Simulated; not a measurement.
# Angle-resolved view of the (111) face of CsCl-type YCu (slab Y6Cu5)

Aim: the bands that angle-resolved photoemission would see on the (111) face of CsCl-type YCu (slab Y6Cu5), and the vacuum level.

Method: DFT, LDA, plane-wave PAW, default files, scalar-relativistic.

## (1) The starting structure

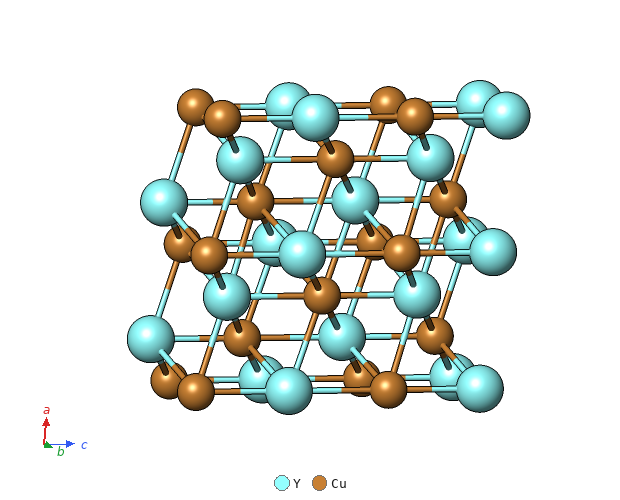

Start, viewed from the side, with the c axis across the page; yttrium teal, copper orange. 2×1×1 cells are drawn. Some periodic images of atoms are drawn too.

The cell holds 11 atoms: 6 Y and 5 Cu. Its edges and angles: a = 4.891 Å, b = 4.891 Å, c = 25.983 Å, α = 90.0°, β = 90.0°, γ = 60.0°. It derives from YCu. How the cell was made: not stoichiometric; both faces alike. Regions: L1, 1 atom (1 Y); L2, 1 atom (1 Cu); L3, 1 atom (1 Y); mid, 3 atoms (2 Y and 1 Cu); rest, 5 atoms (3 Cu and 2 Y). Vacuum lies along c.

## (2) Layer-resolved bands, DOS and potential

The main run: bands along the zone's path, each state's share in the top and middle regions, the DOS and the planar potential.

The input, input.yaml:

```yaml
crystal:
  lattice:
    - [4.8905136848, 0.0, 0.0]
    - [2.4452568424, 4.2353090886, 0.0]
    - [0.0, 0.0, 25.9827192565]
  atoms:
    - { symbol: "Y", position: [1.0, 0.0, 0.6825896944] }
    - { symbol: Cu, position: [0.3333333333, 0.3333333333, 0.6459232454] }
    - { symbol: "Y", position: [0.6666666667, 0.6666666667, 0.609973711] }
    - { symbol: Cu, position: [1.0, 0.0, 0.57684122] }
    - { symbol: "Y", position: [0.3333333333, 0.3333333333, 0.53842061] }
    - { symbol: Cu, position: [0.6666666667, 0.6666666667, 0.5] }
    - { symbol: "Y", position: [1.0, 0.0, 0.46157939] }
    - { symbol: Cu, position: [0.3333333333, 0.3333333333, 0.4228757765] }
    - { symbol: "Y", position: [0.6666666667, 0.6666666667, 0.3899212787] }
    - { symbol: Cu, position: [1.0, 0.0, 0.3540342007] }
    - { symbol: "Y", position: [0.3333333333, 0.3333333333, 0.3171796631] }
kpoints:
  mp_grid: { grid: [12, 12, 1] }
scf:
  occupations: { method: fermi_dirac, width: 0.05 }
  n_extra_bands: 15
hamiltonian:
  xc: lda
  pseudopotentials: { kind: paw }
output:
  forces: true
  write_potential: true
  volumetric_format: []
  dos:
    projected: true
    de: 0.05
    e_range: [-30, 12]
    method: { smearing: { sigma: 0.15, scheme: gaussian } }
  eigenstates:
    kpoints:
      - [-0.33333333, 0.33333333, 0.0]
      - [-0.375, 0.3125, 0.0]
      - [-0.41666667, 0.29166667, 0.0]
      - [-0.45833333, 0.27083333, 0.0]
      - [0.5, 0.25, 0.0]
      - [0.45833333, 0.22916667, 0.0]
      # [... 30 more points ...]
      - [-0.375, 0.25, 0.0]
      - [-0.35416667, 0.29166667, 0.0]
    e_range: [-8.0, 4.0]
    unfold:
      supercell_matrix: [[1, 0, 0], [0, 1, 0], [0, 0, 1]]
      layers:
        axis: 3
        edges: [0.163231, 0.406398, 0.410702, 0.589067, 0.593407, 0.836538]
```

The run is started by

```console
$ dft run input.yaml --threads 8 --pin off --max-ram 20480MiB --backend cpu --events-out ev --progress --plain --runs-dir out
```

Numbers of over 12 decimals in the logs are rounded to 6 here.

Output:

```text
scf.n_extra_bands = 15 over 81 filled bands (N_el = 161.0): the run solves 96 bands
Engine: dft, x86_64-unknown-linux-gnu
Pseudopotentials: kind: paw
Pseudopotential: Y, paw, valence charge 11, recommended cutoff 420 eV (normal), Y.paw
Pseudopotential: Cu, paw, valence charge 19, recommended cutoff 420 eV (normal), Cu.paw
Functional definition: SPW92
  exchange = slater_x
  correlation = pw_c
Crystal: 11 atoms, lattice volume = 538.176 Å³
Basis set: ecut = 420 eV, 10545 PW (Γ)
Bands: 96, of which v1, the nominal top of the filled ones, is band 81 counted from 1 (80 counted from 0)
Symmetry: 6 space group operations
Space group: P3m1 (ITA 156), of the structure as read, at distance tolerance 8.1e-5 Å
k-points: 19 of 144 (time reversal used)
Non-local potential: Y, projectors of the file, l = 0: 3, l = 1: 2, l = 2: 2, l = 3: 1
Non-local potential: Cu, projectors of the file, l = 0: 3, l = 1: 2, l = 2: 3, l = 3: 1
PAW form: soft (Blöchl's): semilocal exchange-correlation on the pseudo side does not see the compensation charge
PAW frozen core: Y, regenerated for the run's functional, and the local potential with it (the file was generated under x = pbe(κ = 0.804, μ = 0.219515), c = pbe(β = 0.066725))
PAW frozen core: Cu, regenerated for the run's functional, and the local potential with it (the file was generated under x = pbe(κ = 0.804, μ = 0.219515), c = pbe(β = 0.066725))
PAW one-centre angular grid: Y, 590 points (default); XC on 64 Gauss nodes
PAW one-centre angular grid: Cu, 590 points (default); XC on 64 Gauss nodes
Initial density: superposition of atomic densities (neutral atoms: chi_scale 0, normalization atom), corrected by the library's trained network
Initial wavefunctions: pseudopotential atomic-orbital guess
Functional: x = slater, c = lda
SCF iter   1: F=—  HF=-55251.049191 eV  |F-HF|=—  |Δ(HF+E_count)|=         —  Δρ=7.45e-3  dr2=5.30e-1  ethr=1.77e-3  ⟨swp⟩=7.5  Hψ=7045  notcnv=0  defer=3
preconditioner: auto → LDOS  [metal: Δε(μ)=0.052 eV  Ē_g=10.725 eV  σ=0.050 eV  W_gap=0.25  n_scr=96 (ndim 8)  ℏωp=16.7 eV  f_vac=0.516  D(μ)=7.20/eV (n_scr^D=30)  β→1.0]
SCF iter   2: F=—  HF=-55251.241184 eV  |F-HF|=—  |Δ(HF+E_count)|=   1.92e-1  Δρ=1.95e-2  dr2=1.25e0  ethr=3.29e-4  ⟨swp⟩=2.8  Hψ=3945  notcnv=0  defer=37  recentre
SCF iter   3: F=—  HF=-55251.009323 eV  |F-HF|=—  |Δ(HF+E_count)|=   2.32e-1  Δρ=5.54e-3  dr2=1.22e-1  ethr=3.29e-4  ⟨swp⟩=3.1  Hψ=3667  notcnv=0  defer=37
SCF iter   4: F=—  HF=-55250.991444 eV  |F-HF|=—  |Δ(HF+E_count)|=   1.79e-2  Δρ=5.95e-4  dr2=1.72e-3  ethr=7.59e-5  ⟨swp⟩=2.0  Hψ=2945  notcnv=0  defer=36
SCF iter   5: F=—  HF=-55250.991560 eV  |F-HF|=—  |Δ(HF+E_count)|=   1.16e-4  Δρ=6.73e-4  dr2=1.70e-3  ethr=1.07e-6  ⟨swp⟩=2.7  Hψ=3042  notcnv=0  defer=36
SCF iter   6: F=—  HF=-55250.991413 eV  |F-HF|=—  |Δ(HF+E_count)|=   1.47e-4  Δρ=1.43e-4  dr2=1.31e-4  ethr=1.05e-6  ⟨swp⟩=2.0  Hψ=2281  notcnv=0  defer=36
SCF iter   7: F=—  HF=-55250.991407 eV  |F-HF|=—  |Δ(HF+E_count)|=   6.23e-6  Δρ=9.51e-5  dr2=4.23e-5  ethr=8.14e-8  ⟨swp⟩=2.0  Hψ=2440  notcnv=0  defer=36
SCF iter   8: F=—  HF=-55250.991204 eV  |F-HF|=—  |Δ(HF+E_count)|=   2.03e-4  Δρ=7.76e-5  dr2=2.19e-5  ethr=2.63e-8  ⟨swp⟩=2.0  Hψ=3046  notcnv=0  defer=36
SCF iter   9: F=—  HF=-55250.991202 eV  |F-HF|=—  |Δ(HF+E_count)|=   2.24e-6  Δρ=2.10e-5  dr2=1.85e-6  ethr=1.36e-8  ⟨swp⟩=2.0  Hψ=2265  notcnv=0  defer=36
SCF iter  10: F=—  HF=-55250.991202 eV  |F-HF|=—  |Δ(HF+E_count)|=   1.31e-7  Δρ=5.32e-6  dr2=1.68e-7  ethr=1.15e-9  ⟨swp⟩=2.0  Hψ=2252  notcnv=0  defer=36
SCF iter  11: F=-55250.991202 eV  HF=-55250.991202 eV  |F-HF|=6.75e-8  |Δ(HF+E_count)|=   3.08e-8  Δρ=4.31e-6  dr2=6.92e-8  ethr=6.21e-11  ⟨swp⟩=16.8  Hψ=12909  notcnv=0
SCF 1 converged in 11 iterations: F = -55250.991202 eV  dr2 = 6.92e-8
  greatest PAW one-centre occupation: 1.000 electrons in one spin orbital (limit 2), on the Cu atom at site 5 (counted from 0), in its partial waves of l = 0
NSCF: frozen V_eff on 38 k-points
WARN: The output density's exchange-correlation potential varies sharply where the density is thin. Do not read a vacuum level from v_tot or v_xc, or from such a field of the output density. On a cell that repeats whose density bears no net charge and no dipole along the vacuum's axis use v_es (v_loc + v_h of the components); under efield.dipole_correction with no amplitude use v_es + v_field, which holds any externa [...]
SCF converged after 11 iterations
Free energy (F): -55250.991202 eV
Harris-Foulkes:  -55250.991202 eV  (|F-HF|=6.75e-8)
Internal energy: -55250.926754 eV  (E = F + TS)
E sigma→0 (E₀):  -55250.958978 eV
Entropy (-TS):   -0.064447 eV (-5.859 meV/atom)
Fermi energy:    3.778750 eV
--- Per-component energies (eV) ---
  E_band       = -4160.302905
  E_kinetic    = 3334.317821
  E_local      = -208399.720181  (includes V_loc(G=0)·N_el)
  E_nonlocal   = 2275.413722
  E_hartree    = 101485.065240
  E_xc         = -1473.766466
  E_vxc        = -1766.395611  (∫ρ·V_xc dr)
  E_paw        = -24298.026584  (= ΣΔE_a)
  E_vpaw       = -2574.081786  (= ΣTr[D̂ρ^β])
  E_aug_tail   = 0.001048  (compensation charges beyond the density's cutoff)
  E_ewald      = 71821.562831
  E_core_change = 4.225815  (= ΣΔE_core)
  E_smearing   = -0.064447  (= −TS)
  E_closure    = 0.000000  (closes the sum)
  Σ components = -55250.991202   (vs F -55250.991202, Δ=0.00e0)
--- Forces (eV/Å), atoms counted from 1 ---
  atom   1  Y      0.00000000    -0.00000000    -0.00111956
  atom   2  Cu     0.00000000     0.00000000     0.04875671
  atom   3  Y     -0.00000000    -0.00000000    -0.05006807
  atom   4  Cu    -0.00000000     0.00000000    -0.01779396
  atom   5  Y      0.00000000    -0.00000000    -0.18963697
  atom   6  Cu    -0.00000000     0.00000000    -0.00228326
  atom   7  Y      0.00000000     0.00000000     0.17682805
  atom   8  Cu     0.00000000    -0.00000000     0.02405411
  atom   9  Y      0.00000000     0.00000000     0.05215607
  atom  10  Cu    -0.00000000    -0.00000000    -0.04845288
  atom  11  Y     -0.00000000     0.00000000     0.00748314
  max |Σ_I F_I| component: 7.66e-5 eV/Å
--- Band table (eV; the first three rows and the last of 19) ---
  k-point 0: bands = [... 77 lower, 2.8459, 2.8459, 3.8509, 3.8509, 3.9683, 4.0471, 4.1733, 4.1733, ... 11 higher]
  k-point 1: bands = [... 77 lower, 2.7802, 2.9044, 3.6457, 3.8859, 4.0630, 4.0757, 4.1684, 4.1710, ... 11 higher]
  k-point 2: bands = [... 77 lower, 2.7150, 3.0739, 3.3201, 3.8341, 3.9793, 4.0545, 4.1688, 4.1898, ... 11 higher]
  k-point 18: bands = [... 77 lower, 2.7470, 3.3380, 3.3395, 4.0192, 4.1084, 4.2079, 4.2085, 4.6491, ... 11 higher]
```

Elapsed: 45 s, on 8 threads of AMD EPYC 7B13 (Zen 3), shared host; peak memory 3.3 GiB.

This step gave:

```
free energy                                    : -55250.9912 eV
energy at zero smearing                        : -55250.9590 eV
smearing term TS                               : 0.06445 eV
Fermi energy                                   : 3.779 eV
symmetry operations                            : 6
zero of energy                                 : Fermi level
share of occupied states in no projected shell : 0.0105 of the occupied states in the window
DOS at the Fermi level                         : 8.250 states/eV/cell
work function, upper face                      : 2.752 eV
work function, lower face                      : 2.752 eV
```

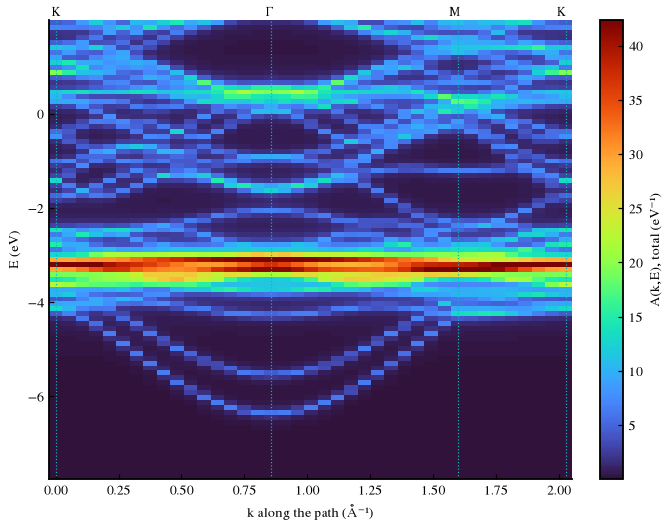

A(k,E), total over k along the path and E. Zero: Fermi level.

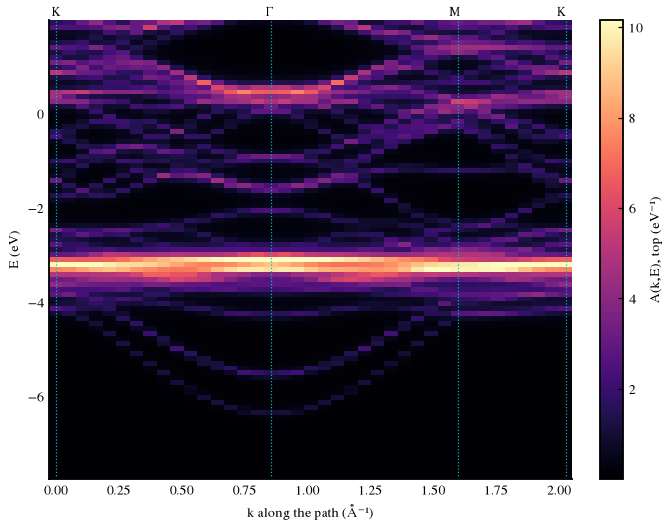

A(k,E), top over k along the path and E. Zero: Fermi level.

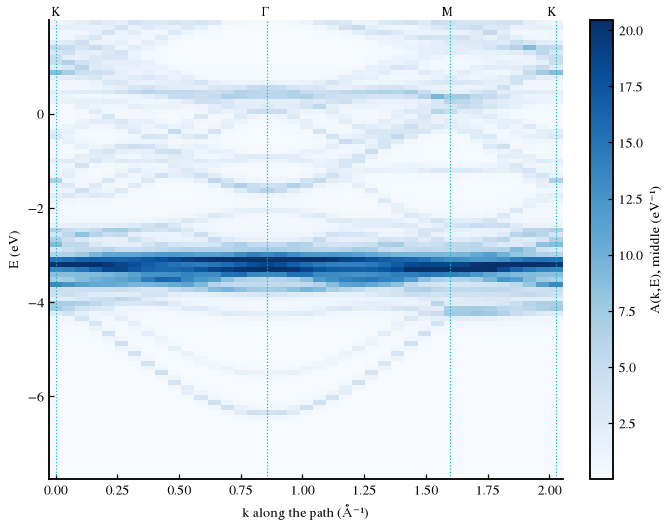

A(k,E), middle over k along the path and E. Zero: Fermi level.

Peaks of A(k,E) at the labelled points: for each region the eleven nearest the zero at most, each over 6 % of that point's highest, and the highest may be left out; weight and spread sum the levels within three half widths or 0.3 eV, so near peaks share levels. Peaks of the spectral function, the first 40 of 90 rows:

```tsv
point	weight on	E (eV)	A (1/eV)	weight near the peak	rms spread of levels (eV)
K	total	-1.78	6.835	1	0
K	total	-1.42	13.12	2	0.001
K	total	-1.04	6.699	1	0
K	total	-0.44	13.05	2	0.001
K	total	0.26	9.065	4	0.079
K	total	0.34	10.82	4	0.079
K	total	0.42	14.71	4	0.079
K	total	0.88	19.47	5	0.115
K	total	1.12	14.89	6	0.144
K	total	1.22	9.531	5	0.14
K	total	1.42	13.86	3	0.09
K	top	-1.78	1.86	0.275	0
K	top	-1.42	3.153	0.478	0.001
K	top	-1.04	2.002	0.302	0
K	top	-0.44	3.897	0.596	0.001
K	top	0.26	3.876	1.702	0.078
K	top	0.34	4.757	1.702	0.078
K	top	0.42	5.982	1.702	0.078
K	top	0.88	5.159	1.398	0.118
K	top	1.12	4.296	1.496	0.13
K	top	1.42	3.582	0.618	0.069
K	top	1.84	2.809	1.533	0.093
K	middle	-1.78	2.963	0.428	0
K	middle	-1.42	6.584	1.009	0.001
K	middle	-1.04	2.54	0.373	0
K	middle	-0.44	4.994	0.767	0.001
K	middle	0.42	2.612	0.554	0.08
K	middle	0.88	8.874	2.106	0.111
K	middle	1.12	5.885	2.904	0.155
K	middle	1.24	6.249	2.417	0.129
K	middle	1.42	6.301	1.698	0.095
K	middle	1.84	1.9	0.861	0.099
Γ	total	-2.06	6.969	1	0
Γ	total	-1.6	16.73	3	0.022
Γ	total	-0.94	12.8	2	0
Γ	total	0.08	14.74	4	0.083
Γ	total	0.2	11.66	8	0.147
Γ	total	0.26	12.05	8	0.147
Γ	total	0.42	23.64	8	0.124
Γ	total	0.56	15.44	7	0.099
```

The DOS has structure finer than the step of the table below, so its rows give means over 2 eV, whole bins alone (the curve runs from -25.5 to 1.68 eV). Peaks (eV: height): total -23.5: 38.4, -22.4: 42.6, -3.2: 78.6, 0.5: 21.0; Cu 3d -3.2: 74.0; Y 4d -3.5: 3.62, 0.5: 17.6; Y 5s -4.1: 1.22, -3.5: 0.884, -1.2: 1.81, -0.6: 1.36; Cu 4s -4.1: 2.62, -2.5: 1.87, -1.1: 0.485.

* holds the states left over by the projection beside any projected weight of its own, shared among the starred shells. Table of DOS by E, zero at the Fermi level; means over each step; 7 of 8 lines; values in states/eV/cell:

```tsv
E (eV)	total	Cu 3d	Y 4d	Y 5s	Cu 4s	Y 5p*	Cu 4p*
-24	6.07	0.00738	0.0237	0.0118	0.0269	0	8.5e-5
-22	11.9	0.0228	0.0825	0.0385	0.0577	0	2.8e-4
-20	0	0	0	0	0	0	0
-18	0	0	0	0	0	0	0
-16	0	0	0	0	0	0	0
-14	0	0	0	0	0	0	0
-12	0	0	0	0	0	0	0
-10	0	0	0	0	0	0	0
-8	0	0	0	0	0	0	0
-6	0.738	0.00881	0.0264	0.376	0.308	0.0177	0.00133
-4	23.4	19.3	1.96	0.785	1.24	0.145	0.0266
-2	8.37	4.61	2.02	0.868	0.677	0.120	0.0683
0	11.0	0.633	8.17	0.846	0.248	0.620	0.481
```

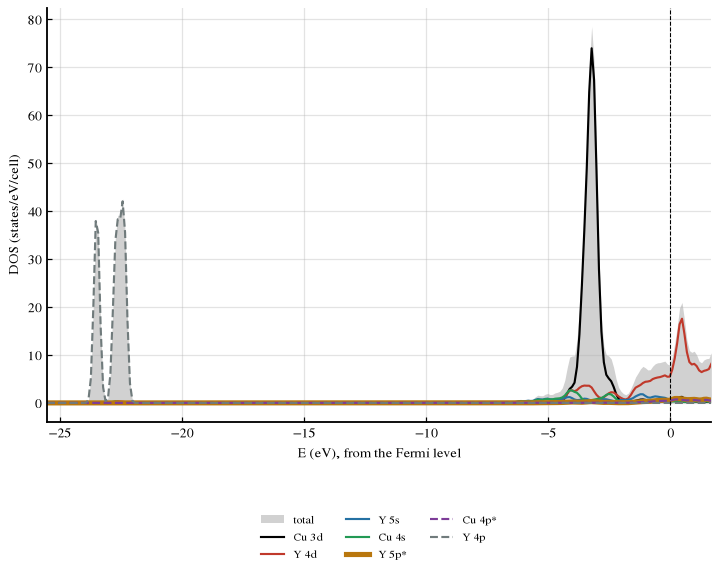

DOS against E.

Simulated valence spectra by photon energy, shown to 13 eV, since a deeper line would dwarf them at some energies; the 100 % can be that line's tail at the edge; this run's widths, added to any smearing of the DOS itself: Gaussian 0.15 eV, Lorentzian 0.1 eV. The intensity by binding energy, zero at the Fermi level; values in % of the maximum within 13 eV:

```tsv
binding energy (eV)	21.2 eV	60 eV	150 eV	1486.7 eV	9251.7 eV
0	33.6	1.08	0.936	3.45	17.1
2	15.3	2.12	2.08	3.57	23.3
4	34.5	8.97	9.05	13.2	81.7
6	0.557	0.237	0.214	0.687	15.3
8	0.118	0.0585	0.0578	0.0827	0.429
10	0.0601	0.0297	0.0288	0.0524	0.318
12	-	0.0189	0.0176	0.0467	0.350
```

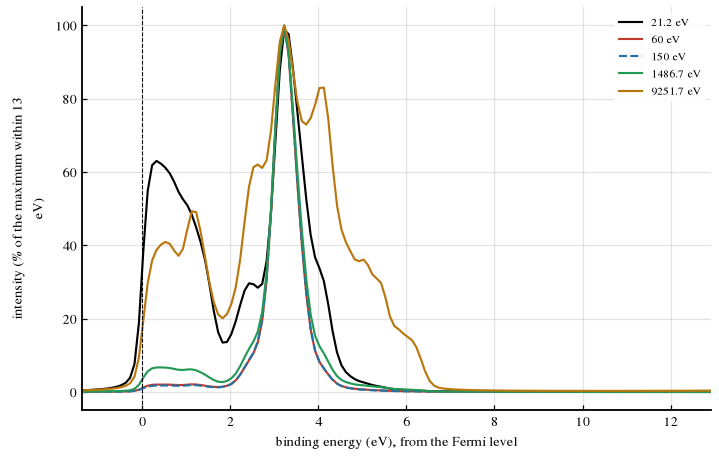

Intensity, plotted against binding energy.

Maxima picked by a test of local sharpness, so broad peaks and shoulders can be missing; peaks within 0.45 eV of a curve's cut are left out. Valence peaks, by row:

```tsv
photon energy (eV)	binding energy (eV)	height (% of the maximum within 13 eV)	main shell	its share (%)
21.2	3.25	100	Cu 3d	64.32
21.2	2.45	29.83	Y 4d	79.25
21.2	0.3	63.1	Y 4d	98.01
60	23.5	18.2	Y 4p	99.46
60	22.5	12.77	Y 4p	98.69
60	3.2	100	Cu 3d	99.44
150	23.5	6.306	Y 4p	98.64
150	22.5	5.845	Y 4p	97.36
150	3.2	100	Cu 3d	99.58
1487	23.5	158.6	Y 4p	99.81
1487	22.5	193.8	Y 4p	99.73
1487	3.2	100	Cu 3d	96.55
1487	0.4	6.725	Y 4d	68.03
9252	23.5	1630	Y 4p	99.74
9252	22.5	2054	Y 4p	99.7
9252	5	36.16	Cu 4s	50.83
9252	4.1	84.06	Cu 4s	64.37
9252	3.2	100	Cu 3d	68.68
9252	2.6	62.26	Cu 4s	58.34
9252	1.15	50.03	Y 5s	67.67
9252	0.55	40.99	Y 5s	63.74
```

The planar mean, electrostatic potential oscillates, so the rows of the table below give means over windows of 2 Å about each position, cut where the curve ends. Its maxima inside the range that stand out by 2 % of the span (Å: eV): 9.2: -7.51, 10.1: -7.22, 12.0: -6.66, 13.0: -6.80, 14.0: -6.68, 15.9: -7.20, 16.7: -7.53. Its minima: 8.8: -8.10, 9.5: -7.90, 10.7: -8.56, 12.6: -7.28, 13.4: -7.28, 15.3: -8.55, 16.5: -7.90, 17.2: -8.14.

From the Fermi level. The planar mean, electrostatic potential by z; means over each step:

```tsv
z (Å)	planar mean, electrostatic potential (eV)
0	2.75
2	2.75
4	2.74
6	2.36
8	-4.51
10	-7.82
12	-7.14
14	-7.17
16	-7.82
18	-4.42
20	2.38
22	2.75
24	2.75
```

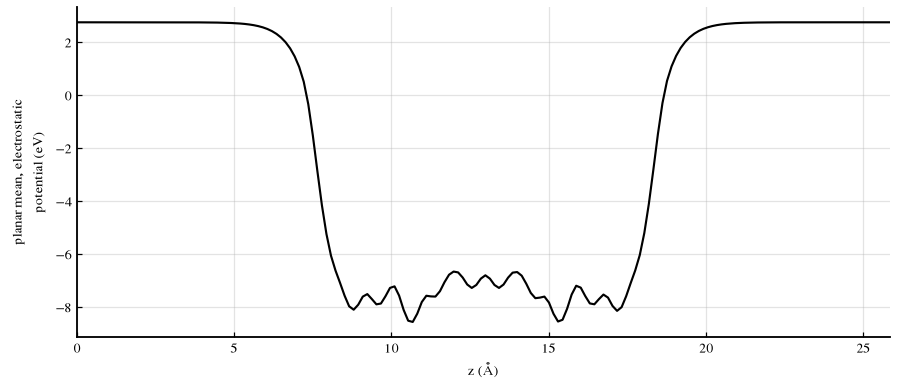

Planar mean, electrostatic potential against z.

The intensity has structure finer than the step of the table below, so its rows give means over 1 eV, whole bins alone (the curve runs from -25.5 to 1.38 eV). Peaks (eV: height): Y L-beta2 -0.7: 99.9; Cu L-alpha -3.2: 99.8.

Shapes are the site's partial DOS without matrix elements, which overweights lines from ligand s bands. The intensity by emission energy less the core level's binding energy, zero at the Fermi level; means over each step; values in % of the unpolarised maximum:

```tsv
emission energy less the core level's binding energy (eV)	Y L-beta2	Cu L-alpha
-25	0.641	0.0339
-24	1.41	0.0591
-23	2.69	0.120
-22	2.18	0.0969
-21	0.962	0.0516
-20	0.628	0.0520
-19	0.553	0.0573
-18	0.556	0.0646
-17	0.594	0.0740
-16	0.659	0.0859
-15	0.750	0.101
-14	0.871	0.121
-13	1.03	0.147
-12	1.25	0.182
-11	1.56	0.232
-10	2.00	0.307
-9	2.68	0.425
-8	3.82	0.628
-7	6.00	1.03
-6	11.2	2.01
-5	26.2	6.04
-4	57.1	40.3
-3	68.8	77.3
-2	72.9	15.7
-1	95.2	4.55
0	72.5	2.20
```

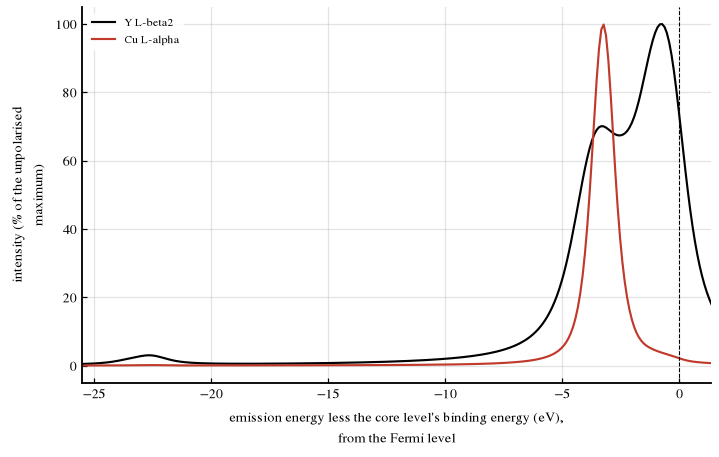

Intensity, plotted against emission energy less the core level's binding energy.

(Part 1 of 3 ends here.)

[Logs are printed without paths, hosts, clocks, repeated set-up lines and the standing remarks that a program may print on its own settings, such as how far it seeks lower states.]

[Hosts, paths, dates, database ids (printed as entryN), source tags and the programs' standing remarks are cut or masked in the printed files.]

[Maps of the electrostatic potential energy from the program leave out the sawtooth potential of an applied field or a dipole correction, so their vacuum need not be flat; work functions include it.]
